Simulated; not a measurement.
**ZnS (F-43m): P_S, q = 0**

One charge state (0) of a substitutional impurity in ZnS (F-43m), run in a cell of 54 host atoms with 1 S taken out and 1 P put in.

Method: plane-wave PAW DFT, r2SCAN; relaxation and single points of a defect supercell.

## 1. Set-up

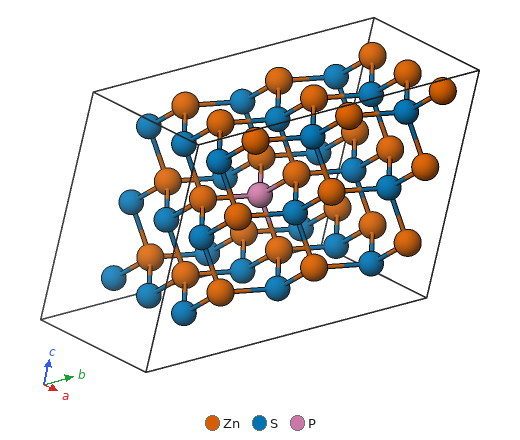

The cell as given, slightly off an axis (zinc orange, sulfur blue, phosphorus pink).

The cell holds 54 atoms: 27 Zn, 26 S and 1 P. Cell: a = 11.435 Å, b = 11.435 Å, c = 11.435 Å, α = 60.0°, β = 60.0°, γ = 60.0°. It derives from ZnS (space group F-43m). Nearest the centre at fractional (0.250, 0.583, 0.583): P10 at 0.00 Å, Zn35 at 2.33 Å, Zn17 at 2.33 Å, Zn29 at 2.33 Å, Zn33 at 2.33 Å, S16 at 3.81 Å, S12 at 3.81 Å, S52 at 3.81 Å.

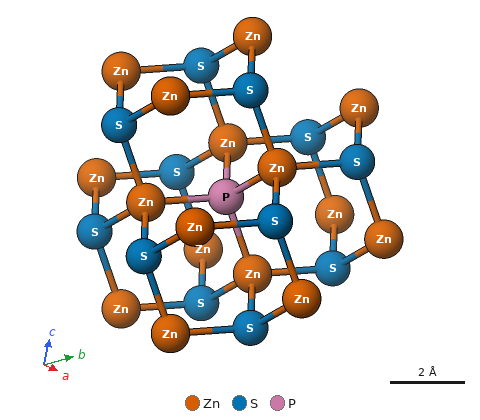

The atoms within 5 Å of the centre.

Known beforehand: the electronic dielectric constant, 6.09, and the static one, 9.21, computed on the host (DFPT, PBEsol, on the r2SCAN cell), and a cell off the functional's own equilibrium shifts the ionic part.

The cell's shortest repeat is 11.4 Å.

The total moment is held at 1 μB.

## 2. Geometry, r2SCAN

Random displacements of about 0.05 Å break the site symmetry at the start, so that the relaxation can reach a distorted minimum if there is one. Forces are taken at one point at (¼, ¼, ¼). The electron count is odd, so at least one spin is unpaired; this run locks the moment at 1 μB.

File q0_M1.relax/input.yaml:

```yaml
crystal:
  lattice:
    - [0.0, 8.08548368, 8.08548368]
    - [8.08548368, 0.0, 8.08548368]
    - [8.08548368, 8.08548368, 0.0]
  atoms:
    - { symbol: Zn, position: [0.0, 0.0, 0.0] }
    - { symbol: S, position: [0.25, 0.25, 0.25] }
    - { symbol: Zn, position: [0.0, 0.0, 0.33333333] }
    - { symbol: S, position: [0.25, 0.25, 0.58333333] }
    - { symbol: Zn, position: [0.0, 0.0, 0.66666667] }
    - { symbol: S, position: [0.25, 0.25, 0.91666667] }
    - { symbol: Zn, position: [0.0, 0.33333333, 0.0] }
    - { symbol: S, position: [0.25, 0.58333333, 0.25] }
    - { symbol: Zn, position: [0.0, 0.33333333, 0.33333333] }
    - { symbol: P, position: [0.25, 0.58333333, 0.58333333] }
    - { symbol: Zn, position: [0.0, 0.33333333, 0.66666667] }
    - { symbol: S, position: [0.25, 0.58333333, 0.91666667] }
    - { symbol: Zn, position: [0.0, 0.66666667, 0.0] }
    - { symbol: S, position: [0.25, 0.91666667, 0.25] }
    - { symbol: Zn, position: [0.0, 0.66666667, 0.33333333] }
    - { symbol: S, position: [0.25, 0.91666667, 0.58333333] }
    - { symbol: Zn, position: [0.0, 0.66666667, 0.66666667] }
    - { symbol: S, position: [0.25, 0.91666667, 0.91666667] }
    - { symbol: Zn, position: [0.33333333, 0.0, 0.0] }
    - { symbol: S, position: [0.58333333, 0.25, 0.25] }
    - { symbol: Zn, position: [0.33333333, 0.0, 0.33333333] }
    - { symbol: S, position: [0.58333333, 0.25, 0.58333333] }
    - { symbol: Zn, position: [0.33333333, 0.0, 0.66666667] }
    - { symbol: S, position: [0.58333333, 0.25, 0.91666667] }
    - { symbol: Zn, position: [0.33333333, 0.33333333, 0.0] }
    - { symbol: S, position: [0.58333333, 0.58333333, 0.25] }
    - { symbol: Zn, position: [0.33333333, 0.33333333, 0.33333333] }
    - { symbol: S, position: [0.58333333, 0.58333333, 0.58333333] }
    - { symbol: Zn, position: [0.33333333, 0.33333333, 0.66666667] }
    - { symbol: S, position: [0.58333333, 0.58333333, 0.91666667] }
    - { symbol: Zn, position: [0.33333333, 0.66666667, 0.0] }
    - { symbol: S, position: [0.58333333, 0.91666667, 0.25] }
    - { symbol: Zn, position: [0.33333333, 0.66666667, 0.33333333] }
    - { symbol: S, position: [0.58333333, 0.91666667, 0.58333333] }
    - { symbol: Zn, position: [0.33333333, 0.66666667, 0.66666667] }
    - { symbol: S, position: [0.58333333, 0.91666667, 0.91666667] }
    - { symbol: Zn, position: [0.66666667, 0.0, 0.0] }
    - { symbol: S, position: [0.91666667, 0.25, 0.25] }
    - { symbol: Zn, position: [0.66666667, 0.0, 0.33333333] }
    - { symbol: S, position: [0.91666667, 0.25, 0.58333333] }
    - { symbol: Zn, position: [0.66666667, 0.0, 0.66666667] }
    - { symbol: S, position: [0.91666667, 0.25, 0.91666667] }
    - { symbol: Zn, position: [0.66666667, 0.33333333, 0.0] }
    - { symbol: S, position: [0.91666667, 0.58333333, 0.25] }
    - { symbol: Zn, position: [0.66666667, 0.33333333, 0.33333333] }
    - { symbol: S, position: [0.91666667, 0.58333333, 0.58333333] }
    - { symbol: Zn, position: [0.66666667, 0.33333333, 0.66666667] }
    - { symbol: S, position: [0.91666667, 0.58333333, 0.91666667] }
    - { symbol: Zn, position: [0.66666667, 0.66666667, 0.0] }
    - { symbol: S, position: [0.91666667, 0.91666667, 0.25] }
    - { symbol: Zn, position: [0.66666667, 0.66666667, 0.33333333] }
    - { symbol: S, position: [0.91666667, 0.91666667, 0.58333333] }
    - { symbol: Zn, position: [0.66666667, 0.66666667, 0.66666667] }
    - { symbol: S, position: [0.91666667, 0.91666667, 0.91666667] }
  host:
    repeats: [3, 3, 3]
    atoms:
      - { symbol: Zn, position: [0.0, 0.0, 0.0] }
      - { symbol: S, position: [0.75, 0.75, 0.75] }
basis:
  ecutwfc: 500
  xc_grid: 2
hamiltonian:
  xc: r2scan
  pseudopotentials: { kind: paw, paw: { folder: soft_1 } }
kpoints:
  mp_grid: { grid: [1, 1, 1], shift: [0.25, 0.25, 0.25] }
magnetization:
  spin_polarized: true
  initial_magnetization: 1
  spin_locking: { lock_magnetization: hard }
scf:
  occupations: { method: fixed }
  max_iter: 60
output:
  forces: true
  charged_corrections:
    epsilon: 6.09
    static_epsilon: 9.21
    defect_position: [0.25, 0.583333, 0.583333]
relax:
  f_tol: 0.02
  max_steps: 80
  random_displacement: { amplitude: 0.05, seed: 5976 }
checkpoint:
  write: "../q0_M1.relax.run"
  compress: false
  write_wavefunctions: true
  write_every: 100000
```

The run is started by

```
dft run input.yaml --threads 4 --pin off --max-ram 15073MiB --backend cpu --events-out ev --progress --plain --runs-dir out
```

Numbers of over 12 decimals in the logs are rounded to 6 here.

The program printed:

```text
[... repeated set-up lines and file paths are left out, and long positions are rounded to six places ...]
Warning: This run holds its total moment fixed (magnetization.spin_locking.lock_magnetization: hard) and mixes its density by anderson or broyden (scf.mixing.algorithm, typed or taken by auto). [...]
Engine: dft, aarch64-unknown-linux-gnu
Pseudopotentials: kind: paw
Pseudopotential: Zn, paw, valence charge 12, recommended cutoff 500 eV (meta_gga), soft_1/Zn.paw
Pseudopotential: S, paw, valence charge 6, recommended cutoff 500 eV (meta_gga), soft_1/S.paw
Pseudopotential: P, paw, valence charge 5, recommended cutoff 500 eV (meta_gga), soft_1/P.paw
Functional definition: r2SCAN
  parameter k0 = 0.174
  parameter k1 = 0.065
  parameter a1 = 4.9479
  exchange = r2scan_x(k0 = k0, k1 = k1, a1 = a1)
  correlation = r2scan_c
Crystal: 54 atoms, lattice volume = 1057.178 Å³
Basis set: ecut = 500 eV, 26813 PW (Γ), exchange–correlation on 180×180×180 points (8 copies of the dense FFT grid, shifted against one another)
Bands: 297, of which v1, the nominal top of the filled ones, is band 243 counted from 1 (242 counted from 0)
Symmetry: 1 space group operations
k-points: 1
Non-local potential: Zn, projectors of the file, l = 0: 2, l = 1: 2, l = 2: 3, l = 3: 1
Non-local potential: S, projectors of the file, l = 0: 2, l = 1: 2, l = 2: 1
Non-local potential: P, projectors of the file, l = 0: 2, l = 1: 2, l = 2: 1
PAW form: soft (Blöchl's): semilocal exchange-correlation on the pseudo side does not see the compensation charge
PAW frozen core: Zn, regenerated for the run's functional (the file was generated under x = pbe(κ = 0.804, μ = 0.219515), c = pbe(β = 0.066725))
PAW frozen core: S, regenerated for the run's functional (the file was generated under x = pbe(κ = 0.804, μ = 0.219515), c = pbe(β = 0.066725))
PAW frozen core: P, regenerated for the run's functional (the file was generated under x = pbe(κ = 0.804, μ = 0.219515), c = pbe(β = 0.066725))
PAW one-centre angular grid: Zn, 590 points (default); XC on 160 Gauss nodes
PAW one-centre angular grid: S, 302 points (default); XC on 160 Gauss nodes
PAW one-centre angular grid: P, 302 points (default); XC on 160 Gauss nodes
Initial density: superposition of atomic densities (chi_scale 0.1, normalization cell, long waves kept (reshape's long-wave potential 0.14 eV rms))
Starting moments: Σ|m| = 1 μB on 54 of 54 sites
Initial wavefunctions: pseudopotential atomic-orbital guess
Functional: x = r2scan, c = r2scan; τ floored in thin density (d = 2e-4 eV/Å³)
SCF iter   1: F=—  HF=-114153.047433 eV  |F-HF|=—  |Δ(HF+E_count)|=         —  Δρ=2.69e-2 (↑2.58e-2 ↓2.69e-2)  dr2=2.19e1  dr2_τ=1.09e-1  dr2_m=1.51e-2  M=1.000 μB ∫|m|=1.031 μB  β_m=1.20  ethr=3.10e-3  ⟨swp⟩=5.0  Hψ=2172  notcnv=0  defer=98
preconditioner: auto → Resta (q_TF=auto, 2.396 Å⁻¹)  ε∞=5.5  [insulator: Δε(μ)=0.003 eV  Ē_g=11.838 eV  n_scr=258 (ndim 8)  ℏωp=25.2 eV  f_vac=0.000  ε∞_Penn≈5.5]
spin=Collinear: Resta preconditioning applied to the charge; magnetization (m = ρ↑ − ρ↓) channel mixes plain (no charge-response kernel on spin).
SCF iter   2: F=—  HF=-114150.971496 eV  |F-HF|=—  |Δ(HF+E_count)|=    2.08e0  Δρ=1.57e-2 (↑1.57e-2 ↓1.53e-2)  dr2=8.85e0  dr2_τ=1.22e-2  dr2_m=6.23e-3  M=1.000 μB ∫|m|=1.183 μB  β_m=1.20  ethr=3.10e-3  ⟨swp⟩=3.0  Hψ=1088  notcnv=0  defer=104  κ⁻¹=1.0e0(r=1)
SCF iter   3: F=—  HF=-114150.553634 eV  |F-HF|=—  |Δ(HF+E_count)|=   4.18e-1  Δρ=6.04e-3 (↑5.58e-3 ↓6.04e-3)  dr2=1.33e0  dr2_τ=3.93e-3  dr2_m=1.25e-2  M=1.000 μB ∫|m|=1.274 μB  β_m=1.20  ethr=1.83e-3  ⟨swp⟩=3.0  Hψ=939  notcnv=0  defer=105  κ⁻¹=4.3e-2(r=2)
SCF iter   4: F=—  HF=-114150.545513 eV  |F-HF|=—  |Δ(HF+E_count)|=   8.12e-3  Δρ=3.63e-3 (↑3.63e-3 ↓3.55e-3)  dr2=5.70e-1  dr2_τ=1.20e-3  dr2_m=8.68e-4  M=1.000 μB ∫|m|=1.191 μB  β_m=1.20  ethr=2.74e-4  ⟨swp⟩=2.5  Hψ=1089  notcnv=0  defer=104  κ⁻¹=1.4e-2(r=3)
SCF iter   5: F=—  HF=-114150.586546 eV  |F-HF|=—  |Δ(HF+E_count)|=   4.10e-2  Δρ=1.42e-3 (↑1.42e-3 ↓1.34e-3)  dr2=7.22e-2  dr2_τ=2.90e-4  dr2_m=1.84e-3  M=1.000 μB ∫|m|=1.167 μB  β_m=1.20  ethr=1.18e-4  ⟨swp⟩=3.0  Hψ=933  notcnv=0  defer=105  κ⁻¹=4.1e-3(r=4)
SCF iter   6: F=—  HF=-114150.606558 eV  |F-HF|=—  |Δ(HF+E_count)|=   2.00e-2  Δρ=1.09e-3 (↑8.59e-4 ↓1.09e-3)  dr2=3.26e-2  dr2_τ=1.05e-4  dr2_m=4.51e-4  M=1.000 μB ∫|m|=1.162 μB  β_m=1.20  ethr=1.49e-5  ⟨swp⟩=3.0  Hψ=935  notcnv=0  defer=105  κ⁻¹=6.1e-4(r=5)
SCF iter   7: F=—  HF=-114150.608221 eV  |F-HF|=—  |Δ(HF+E_count)|=   1.66e-3  Δρ=7.27e-4 (↑5.79e-4 ↓7.27e-4)  dr2=1.91e-2  dr2_τ=3.97e-5  dr2_m=2.03e-4  M=1.000 μB ∫|m|=1.168 μB  β_m=1.20  ethr=6.72e-6  ⟨swp⟩=3.0  Hψ=1151  notcnv=0  defer=105  κ⁻¹=2.6e-4(r=6)
SCF iter   8: F=—  HF=-114150.607978 eV  |F-HF|=—  |Δ(HF+E_count)|=   2.43e-4  Δρ=4.39e-4 (↑3.32e-4 ↓4.39e-4)  dr2=9.46e-3  dr2_τ=6.88e-6  dr2_m=5.35e-5  M=1.000 μB ∫|m|=1.174 μB  β_m=1.20  ethr=3.94e-6  ⟨swp⟩=3.0  Hψ=1393  notcnv=0  defer=105  κ⁻¹=4.8e-5(r=7)
SCF iter   9: F=—  HF=-114150.607120 eV  |F-HF|=—  |Δ(HF+E_count)|=   8.58e-4  Δρ=2.06e-4 (↑2.06e-4 ↓1.85e-4)  dr2=2.44e-3  dr2_τ=4.08e-6  dr2_m=3.11e-5  M=1.000 μB ∫|m|=1.167 μB  β_m=1.20  ethr=1.95e-6  ⟨swp⟩=3.0  Hψ=1465  notcnv=0  defer=105  κ⁻¹=2.8e-5(r=8)
SCF iter  10: F=—  HF=-114150.606545 eV  |F-HF|=—  |Δ(HF+E_count)|=   5.75e-4  Δρ=1.73e-4 (↑9.22e-5 ↓1.73e-4)  dr2=5.46e-4  dr2_τ=2.54e-6  dr2_m=7.54e-5  M=1.000 μB ∫|m|=1.169 μB  β_m=1.20  ethr=5.03e-7  ⟨swp⟩=2.5  Hψ=1169  notcnv=0  defer=105  κ⁻¹=3.4e-5(r=8)
SCF iter  11: F=—  HF=-114150.607234 eV  |F-HF|=—  |Δ(HF+E_count)|=   6.89e-4  Δρ=1.67e-4 (↑5.39e-5 ↓1.67e-4)  dr2=4.66e-4  dr2_τ=1.37e-6  dr2_m=6.01e-5  M=1.000 μB ∫|m|=1.171 μB  β_m=1.20  ethr=1.13e-7  ⟨swp⟩=3.5  Hψ=1416  notcnv=0  defer=105  κ⁻¹=9.3e-5(r=8)
SCF iter  12: F=—  HF=-114150.607545 eV  |F-HF|=—  |Δ(HF+E_count)|=   3.12e-4  Δρ=1.45e-4 (↑5.00e-5 ↓1.45e-4)  dr2=3.73e-4  dr2_τ=1.05e-6  dr2_m=4.17e-5  M=1.000 μB ∫|m|=1.170 μB  β_m=1.20  ethr=9.62e-8  ⟨swp⟩=3.0  Hψ=1387  notcnv=0  defer=105  κ⁻¹=2.2e-5(r=8)
SCF iter  13: F=—  HF=-114150.607854 eV  |F-HF|=—  |Δ(HF+E_count)|=   3.08e-4  Δρ=1.14e-4 (↑4.89e-5 ↓1.14e-4)  dr2=2.54e-4  dr2_τ=7.12e-7  dr2_m=2.40e-5  M=1.000 μB ∫|m|=1.168 μB  β_m=1.20  ethr=7.69e-8  ⟨swp⟩=3.0  Hψ=1413  notcnv=0  defer=105  κ⁻¹=9.9e-5(r=8)
SCF iter  14: F=—  HF=-114150.608117 eV  |F-HF|=—  |Δ(HF+E_count)|=   2.63e-4  Δρ=7.05e-5 (↑4.17e-5 ↓7.05e-5)  dr2=1.19e-4  dr2_τ=2.79e-7  dr2_m=6.82e-6  M=1.000 μB ∫|m|=1.169 μB  β_m=1.20  ethr=5.24e-8  ⟨swp⟩=3.5  Hψ=1630  notcnv=0  defer=105  κ⁻¹=2.6e-4(r=8)
[...]
SCF iter   6: F=—  HF=-114151.256553 eV  |F-HF|=—  |Δ(HF+E_count)|=   7.29e-5  Δρ=3.67e-5 (↑3.46e-5 ↓3.67e-5)  dr2=5.15e-5  dr2_τ=1.71e-7  dr2_m=1.11e-6  M=1.000 μB ∫|m|=1.173 μB  β_m=1.20  ethr=3.17e-8  ⟨swp⟩=2.5  Hψ=937  notcnv=0  defer=100  κ⁻¹=5.9e-4(r=5)
SCF iter   7: F=—  HF=-114151.257205 eV  |F-HF|=—  |Δ(HF+E_count)|=   6.52e-4  Δρ=2.18e-5 (↑2.04e-5 ↓2.18e-5)  dr2=2.42e-5  dr2_τ=4.39e-8  dr2_m=1.66e-7  M=1.000 μB ∫|m|=1.173 μB  β_m=1.20  ethr=1.06e-8  ⟨swp⟩=3.0  Hψ=978  notcnv=0  defer=101  κ⁻¹=1.6e-4(r=6)
SCF iter   8: F=—  HF=-114151.257208 eV  |F-HF|=—  |Δ(HF+E_count)|=   3.28e-6  Δρ=1.08e-5 (↑1.08e-5 ↓9.97e-6)  dr2=5.89e-6  dr2_τ=1.25e-8  dr2_m=6.54e-8  M=1.000 μB ∫|m|=1.173 μB  β_m=1.20  ethr=4.98e-9  ⟨swp⟩=3.0  Hψ=1159  notcnv=0  defer=101  κ⁻¹=4.0e-5(r=7)
SCF iter   9: F=—  HF=-114151.257208 eV  |F-HF|=—  |Δ(HF+E_count)|=   9.74e-8  Δρ=5.03e-6 (↑5.03e-6 ↓4.08e-6)  dr2=7.98e-7  dr2_τ=4.22e-9  dr2_m=6.07e-8  M=1.000 μB ∫|m|=1.173 μB  β_m=1.20  ethr=1.21e-9  ⟨swp⟩=3.0  Hψ=1166  notcnv=0  defer=101  κ⁻¹=1.4e-5(r=8)
SCF iter  10: F=—  HF=-114151.257209 eV  |F-HF|=—  |Δ(HF+E_count)|=   5.40e-7  Δρ=4.08e-6 (↑2.52e-6 ↓4.08e-6)  dr2=4.66e-7  dr2_τ=1.33e-9  dr2_m=2.22e-8  M=1.000 μB ∫|m|=1.173 μB  β_m=1.20  ethr=1.65e-10  ⟨swp⟩=3.0  Hψ=1180  notcnv=0  defer=101  κ⁻¹=6.6e-6(r=8)
SCF iter  11: F=—  HF=-114151.257209 eV  |F-HF|=—  |Δ(HF+E_count)|=   1.03e-7  Δρ=3.20e-6 (↑2.34e-6 ↓3.20e-6)  dr2=3.15e-7  dr2_τ=8.15e-10  dr2_m=8.37e-9  M=1.000 μB ∫|m|=1.173 μB  β_m=1.20  ethr=9.61e-11  ⟨swp⟩=3.0  Hψ=930  notcnv=0  defer=101  κ⁻¹=3.8e-6(r=8)
SCF iter  12: F=—  HF=-114151.257209 eV  |F-HF|=—  |Δ(HF+E_count)|=   1.20e-7  Δρ=1.21e-6 (↑1.17e-6 ↓1.21e-6)  dr2=4.41e-8  dr2_τ=2.52e-10  dr2_m=2.06e-9  M=1.000 μB ∫|m|=1.173 μB  β_m=1.20  ethr=2.06e-11  ⟨swp⟩=3.0  Hψ=2487  notcnv=0  κ⁻¹=1.7e-5(r=8)
SCF iter  13: F=—  HF=-114151.257209 eV  |F-HF|=—  |Δ(HF+E_count)|=   7.68e-9  Δρ=8.12e-7 (↑6.26e-7 ↓8.12e-7)  dr2=2.05e-8  dr2_τ=7.66e-11  dr2_m=1.23e-9  M=1.000 μB ∫|m|=1.173 μB  β_m=1.20  ethr=9.10e-12  ⟨swp⟩=4.0  Hψ=1951  notcnv=0  κ⁻¹=7.0e-5(r=8)
SCF iter  14: F=-114151.257209 eV  HF=-114151.257209 eV  |F-HF|=4.83e-9  |Δ(HF+E_count)|=   5.34e-9  Δρ=4.51e-7 (↑3.31e-7 ↓4.51e-7)  dr2=6.61e-9  dr2_τ=1.93e-11  dr2_m=4.01e-10  M=1.000 μB ∫|m|=1.173 μB  ethr=4.23e-12  ⟨swp⟩=4.0  Hψ=1973  notcnv=0
SCF 6 converged in 14 iterations: F = -114151.257209 eV  dr2 = 6.61e-9
relax step   6: F+E_penalty+E_count = -114151.25720904 eV  Δ(F+E_penalty+E_count) = -8.300e-3 eV  max|allowed force component| = 1.757e-2 eV/Å  Δτ_max = 0.0323 Å  (14 SCF iters, accepted)
NSCF: frozen V_eff on 1 k-points
the band table was solved once a step of the walk had ended and its energy, with any forces and stress, was formed, with the checks that follow a solve (2585 applications of the Hamiltonian). They found nothing against the state; [...]
iter 1 solved again at ethr=1.36e-12 eV; its pass at ethr=3.10e-3 eV (dr2=6.60e-9 eV) is discarded
SCF iter   1: F=—  HF=-114151.257209 eV  |F-HF|=—  |Δ(HF+E_count)|=         —  Δρ=4.52e-7 (↑3.30e-7 ↓4.52e-7)  dr2=6.59e-9  dr2_τ=1.93e-11  dr2_m=4.02e-10  M=1.000 μB ∫|m|=1.173 μB  β_m=1.20  ethr=1.36e-12  ⟨swp⟩=2.0  Hψ=2134  notcnv=0
SCF iter   2: F=-114151.257209 eV  HF=-114151.257209 eV  |F-HF|=1.16e-9  |Δ(HF+E_count)|=   2.07e-9  Δρ=3.84e-7 (↑2.59e-7 ↓3.84e-7)  dr2=5.57e-9  dr2_τ=9.30e-12  dr2_m=1.32e-10  M=1.000 μB ∫|m|=1.173 μB  ethr=1.36e-12  ⟨swp⟩=3.0  Hψ=1520  notcnv=0
SCF 7 converged in 2 iterations: F = -114151.257209 eV  dr2 = 5.57e-9
NSCF: frozen V_eff on 1 k-points
the band table was solved once a step of the walk had ended and its energy, with any forces and stress, was formed, with the checks that follow a solve (1814 applications of the Hamiltonian). They found nothing against the state; [...]
SCF converged after 2 iterations
Stability not checked: this state was not tested for a lower state beside it, because the mixer in use, unlike msr1, does not test its closes by its own steps (another_mixer; see scf.mixing.algorithm and scf.lower_state_search)
Magnetization: 1.0000 μB (243.0000 up, 242.0000 down)
Absolute magnetization: 1.1803 μB (∫|ρ↑−ρ↓|, with the PAW one-centre terms)
Spin contamination: 0.0049 ħ² per cell (⟨S²⟩ above its minimum at these occupations)
Per-site moments (μB) at R_I (Å): [(0.000120833, 0.959716), (0.00170938, 0.960913), (0.00090332, 0.959025), [... 51 left out ...]
Free energy (F): -114151.257209 eV
Harris-Foulkes:  -114151.257209 eV  (|F-HF|=1.16e-9)
Internal energy: -114151.257209 eV  (E = F + TS)
E sigma→0 (E₀):  -114151.257209 eV
Fermi energy:    5.812524 (↑ 5.755334, ↓ 5.812524) eV
--- Per-component energies (eV) ---
  E_band       = -32.518311
  E_kinetic    = 6772.515259
  E_local      = -61258.560054  (includes V_loc(G=0)·N_el)
  E_nonlocal   = 23235.077725
  E_hartree    = 23427.759851
  E_xc         = -4142.279355
  E_vxc        = -3771.195202  (∫ρ·V_xc dr)
  E_paw        = -68348.203004  (= ΣΔE_a)
  E_vpaw       = -12048.639204  (= ΣTr[D̂ρ^β])
  E_aug_tail   = 0.001853  (compensation charges beyond the density's cutoff)
  E_vtau       = 182.762337  (kinetic-family band-sum trace: ∫τ·v_τ [+ j·A + Jᵃ·Aᵃ] dr)
  E_ewald      = -33829.694052
  E_core_change = -7.875432  (= ΣΔE_core)
  E_smearing   = -0.000000  (= −TS)
  E_closure    = -0.000000  (closes the sum)
  Σ components = -114151.257209   (vs F -114151.257209, Δ=0.00e0)
--- Forces (eV/Å), atoms counted from 1 ---
  atom   1  Zn    -0.00142063     0.00122405     0.00182321
  atom   2  S      0.01356575    -0.00105397     0.01140073
  [... 7 atoms left out ...]
  atom  10  P      0.00603260    -0.01020708    -0.01393724
  [... 1 atom left out ...]
  atom  12  S      0.00220560     0.00820520    -0.00778990
  [... 3 atoms left out ...]
  atom  16  S     -0.00795677     0.00152100     0.00108023
  atom  17  Zn    -0.01264459    -0.00049235    -0.00080998
  [... 10 atoms left out ...]
  atom  28  S      0.00678885     0.00393686     0.01036776
  atom  29  Zn    -0.00589273    -0.00067168    -0.00518826
  [... 3 atoms left out ...]
  atom  33  Zn    -0.00721946    -0.00176413     0.00247096
  [... 1 atom left out ...]
  atom  35  Zn     0.00696911     0.00659896     0.01247213
  [... 12 atoms left out ...]
  atom  48  S      0.00542378     0.00753769    -0.00190714
  [... 3 atoms left out ...]
  atom  52  S      0.00313355    -0.00810474     0.00440579
  [... 2 atoms left out ...]
  max |Σ_I F_I| component: 8.63e-4 eV/Å
--- Band table (eV) ---
  k-point 0 ↑: bands = ["-8.0612", "-7.6826", "-7.5040", "-7.4948", [... 289 left out ...] "12.7610", "12.8875", "12.9022", "12.9301"]
  k-point 0 ↓: bands = ["-8.0425", "-7.6621", "-7.4746", "-7.4653", [... 289 left out ...] "12.7797", "12.9020", "12.9119", "12.9528"]
--- Relaxed structure (6 steps of the walk, 4 accepted, 0 SCFs on fresh bases) ---
  F+E_penalty+E_count = -114151.25720904 eV   max|allowed force component| = 1.757e-2 eV/Å
  atoms:
    - { symbol: Zn, position: [0.001013, -0.000493, -0.000767] }
    - { symbol: S, position: [0.249480, 0.250836, 0.250770] }
    [... 7 atoms left out ...]
    - { symbol: P, position: [0.255086, 0.582308, 0.582068] }
    [... 1 atom left out ...]
    - { symbol: S, position: [0.251626, 0.583718, 0.917031] }
    [... 3 atoms left out ...]
    - { symbol: S, position: [0.251489, 0.917350, 0.583612] }
    - { symbol: Zn, position: [-0.003232, 0.665210, 0.664855] }
    [... 10 atoms left out ...]
    - { symbol: S, position: [0.585091, 0.583542, 0.583359] }
    - { symbol: Zn, position: [0.324380, 0.336323, 0.671788] }
    [... 3 atoms left out ...]
    - { symbol: Zn, position: [0.324220, 0.672259, 0.336050] }
    [... 1 atom left out ...]
    - { symbol: Zn, position: [0.333330, 0.665025, 0.664877] }
    [... 12 atoms left out ...]
    - { symbol: S, position: [0.919042, 0.582679, 0.915512] }
    [... 3 atoms left out ...]
    - { symbol: S, position: [0.919013, 0.915787, 0.582488] }
    [... 2 atoms left out ...]
```

It took 10 min on 4 threads of Arm Neoverse V1, shared host; peak memory 4.9 GiB; 41 min of CPU time.

(Continued in part 2 of 2.)

[Logs are printed without paths, hosts, clocks, repeated set-up lines and the standing remarks that a program may print on its own settings, such as how far it seeks lower states.]

[Hosts, paths, dates, database ids (printed as entryN), source tags and the programs' standing remarks are cut or masked in the printed files.]

[A defect's name tells the site on which it was built; relaxed atoms can leave that site.]

[For some hosts the program warned that the k-mesh of the response run may be too coarse for force constants and the static dielectric constant; such warnings are not shown here.]
